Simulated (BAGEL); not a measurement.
# BrF (SMILES FBr) at HF/6-31G(d) (density fitting with cc-pvqz-jkfit, spherical functions)

What is the energy change on altering one bond length of BrF at HF/6-31G* (density fitting with cc-pvqz-jkfit, spherical functions)? 

The results are computed with BAGEL 1.2.2.

20 further runs of the same task are left out: 4 that didn't finish, 16 set aside as unsound or not needed.

**Experimental background.**

NIST CCCBDB quotes, for the gas: dipole moment 1.42 D.

The results are compared with them further down.

## Step 1: The molecule

The species is BrF (2 atoms), meant as a singlet with charge 0. As SMILES, `FBr`. The coordinates come from a PBE0-D4/def2-TZVP relaxation.

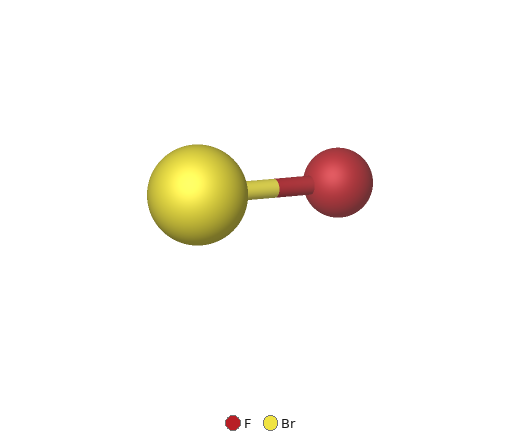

The structure, seen from a chosen angle (fluorine red, bromine yellow).

## Step 2: The energy at HF/6-31G(d) (density fitting with cc-pvqz-jkfit, spherical functions)

The input, input.json:

```json
{ "bagel": [

{
  "title": "molecule",
  "basis": "6-31gs.json",
  "df_basis": "cc-pvqz-jkfit",
  "angstrom": true,
  "geometry": [
    { "atom": "F", "xyz": [    0.000000,    0.000000,    0.023210 ] },
    { "atom": "Br", "xyz": [    0.000000,    0.000000,    1.776730 ] }
  ]
},
{
  "title": "hf"
},
{
  "title": "print",
  "file": "orbitals.molden",
  "orbitals": true
}

]}
```

The basis set 6-31G* is read from a file made from the Basis Set Exchange's data (not shown).

Launch:

```
$ BAGEL_NUM_THREADS=1 BAGEL input.json > input.out
```

The program printed:

```text
* using 1 threads per process

  ===============================================================
  ===============================================================

  *** Geometry ***

  { "atom" : "F", "xyz" : [      0.000000,      0.000000,      0.043861 ] },
  { "atom" : "Br", "xyz" : [      0.000000,      0.000000,      3.357533 ] },

  Number of auxiliary basis functions:      324

  Since a DF basis is specified, we compute 2- and 3-index integrals:
    o Being stored without compression. Storage requirement is 0.005 GB

  Number of basis functions:       46
  Number of electrons      :       44

    * METHOD: MOLECULE                             0.07

  *** RHF ***

  === Nuclear Repulsion ===
    95.0606901324

      * DIIS with orbital gradients will be used.

  === RHF iteration (6-31gs.json) ===
      0      -2671.39114384          0.01875186           0.01
      1      -2671.42655784          0.01353786           0.01
      2      -2671.45790401          0.00100328           0.01
      3      -2671.45816578          0.00032732           0.01
      4      -2671.45819117          0.00008216           0.01
      5      -2671.45819383          0.00002920           0.01
      6      -2671.45819427          0.00000968           0.01
      7      -2671.45819432          0.00000112           0.01
      8      -2671.45819432          0.00000042           0.01
      9      -2671.45819432          0.00000015           0.01
     10      -2671.45819432          0.00000002           0.01
     11      -2671.45819432          0.00000001           0.01
    * SCF iteration converged.

    * Permanent dipole moment:
           (   -0.000000,    -0.000000,    -0.696289) a.u.

    * METHOD: HF                                   0.24

    * METHOD: PRINT                                0.00

  ===============================================================
```

Run time: 0.48 s. Hardware: 1 thread of Arm Neoverse V2, shared host.

## Step 3: The distorted shape at the same level

The input, input.json:

```json
{ "bagel" : [

{
  "title" : "molecule",
  "basis" : "6-31gs.json",
  "df_basis" : "cc-pvqz-jkfit",
  "angstrom" : true,
  "geometry" : [
    { "atom" : "F", "xyz" : [       0.000000,       0.000000,      -0.853570 ] },
    { "atom" : "Br", "xyz" : [       0.000000,       0.000000,       1.776730 ] }
  ]
},

{ "title" : "hf" },

{ "title" : "print", "file" : "orbitals.molden", "orbitals" : true }

]}
```

The basis set 6-31G* is read from a file made from the Basis Set Exchange's data (not shown).

Launch:

```
$ BAGEL_NUM_THREADS=1 BAGEL input.json > input.out
```

The program printed:

```text
* using 1 threads per process

  ===============================================================
  ===============================================================

  *** Geometry ***

  { "atom" : "F", "xyz" : [      0.000000,      0.000000,     -1.613014 ] },
  { "atom" : "Br", "xyz" : [      0.000000,      0.000000,      3.357533 ] },

  Number of auxiliary basis functions:      324

  Since a DF basis is specified, we compute 2- and 3-index integrals:
    o Being stored without compression. Storage requirement is 0.005 GB

  Number of basis functions:       46
  Number of electrons      :       44

    * METHOD: MOLECULE                             0.07

  *** RHF ***

  === Nuclear Repulsion ===
    63.3733115466

      * DIIS with orbital gradients will be used.

  === RHF iteration (6-31gs.json) ===
      0      -2671.08117655          0.02761703           0.01
      1      -2670.76828011          0.04564324           0.01
      2      -2671.31027520          0.00300278           0.01
      3      -2671.31381987          0.00142959           0.01
      4      -2671.31441856          0.00065148           0.01
      5      -2671.31453986          0.00026404           0.01
      6      -2671.31456231          0.00007692           0.01
      7      -2671.31456440          0.00001541           0.01
      8      -2671.31456447          0.00000192           0.01
      9      -2671.31456447          0.00000065           0.01
     10      -2671.31456447          0.00000008           0.01
     11      -2671.31456447          0.00000002           0.01
     12      -2671.31456447          0.00000001           0.01
    * SCF iteration converged.

    * Permanent dipole moment:
           (   -0.000000,     0.000000,    -1.386084) a.u.

    * METHOD: HF                                   0.26

    * METHOD: PRINT                                0.00

  ===============================================================
```

It took 0.48 s on 1 thread of Arm Neoverse V2, shared host.

## Step 4: Outcome

Level: HF/6-31G* (density fitting with cc-pvqz-jkfit, spherical functions).

| quantity | value |
| --- | --- |
| first shape: total energy | -2671.45819 Eh |
| first shape: dipole moment | 1.77 D |
| first shape: HOMO energy | -12.18 eV |
| first shape: LUMO energy | 1.16 eV |
| first shape: HOMO–LUMO gap | 13.35 eV |
| distorted shape: total energy | -2671.31456 Eh |
| distorted shape: dipole moment | 3.52 D |
| distorted shape: HOMO energy | -13.05 eV |
| distorted shape: LUMO energy | -4.00 eV |
| distorted shape: HOMO–LUMO gap | 9.06 eV |
| energy change with the F1–Br2 bond stretched from 1.754 to 2.630 Å | 3.908 eV |

What this shows: One bond (distorted shape) is far stretched, which a spin-restricted single reference describes badly; a broken-symmetry solution may lie lower. With the F1–Br2 bond stretched from 1.754 to 2.630 Å the energy rises by 3.91 eV (377 kJ/mol). The first shape isn't relaxed at this level, so the change isn't measured from a minimum. A restricted reference can't describe the breaking bond well at this length. The measured dipole moment is 1.42 D (NIST CCCBDB); the computed value is 0.35 D (25 %) too high.
